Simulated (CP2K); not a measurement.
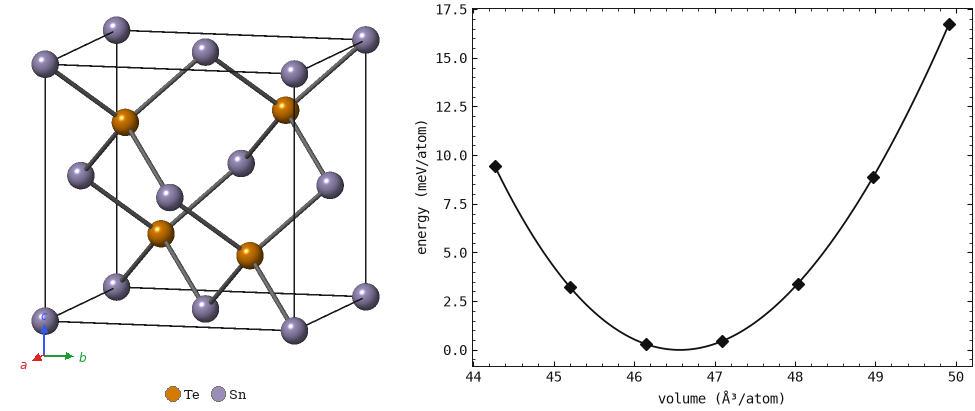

**Figure.** Energy against volume for SnTe, space group F-43m (No. 216). The conventional cell is drawn beside the plot.

A third-order Birch–Murnaghan fit gives V0 = 46.57 Å³/atom, B0 = 24.7 GPa and B′ = 3.4. The energy is 9.44 meV/atom at volume 44.27 Å³/atom and 16.71 meV/atom at 49.92 Å³/atom; the lowest computed point is at volume 46.15 Å³/atom (0.30 meV/atom), in a single well.

How it was computed, with CP2K 2026.2: DFT in Gaussian orbitals with a plane-wave density, no spin polarisation; energies at scaled volumes of the given cell, shape and fractions fixed, counted from the fit's minimum, third-order Birch-Murnaghan fit. Level: PBEsol.

| setting | value |
| --- | --- |
| k mesh | 7×7×7 |
| occupations | Fermi–Dirac |
| smearing width | 0.05 eV |
| potentials | GTH PBE with UZH TZVP basis |
| density cutoff | 6123 eV |
| program settings | ngrids 4, basis sets Te TZVP-MOLOPT-PBE-GTH-q6, basis sets Sn TZVP-MOLOPT-PBE-GTH-q4, cutoff ry 450 Ry, rel cutoff ry 60 Ry |

Cell as given: a = 5.107 Å, b = 5.107 Å, c = 5.107 Å, α = 60.00°, β = 60.00°, γ = 60.00°; 2 atoms.

The PBEsol equation of state behind this (2 atoms in its input) took 43 s (wall time) on one thread of AMD EPYC 9R45 (Zen 5). The host was shared, so the time is rough.
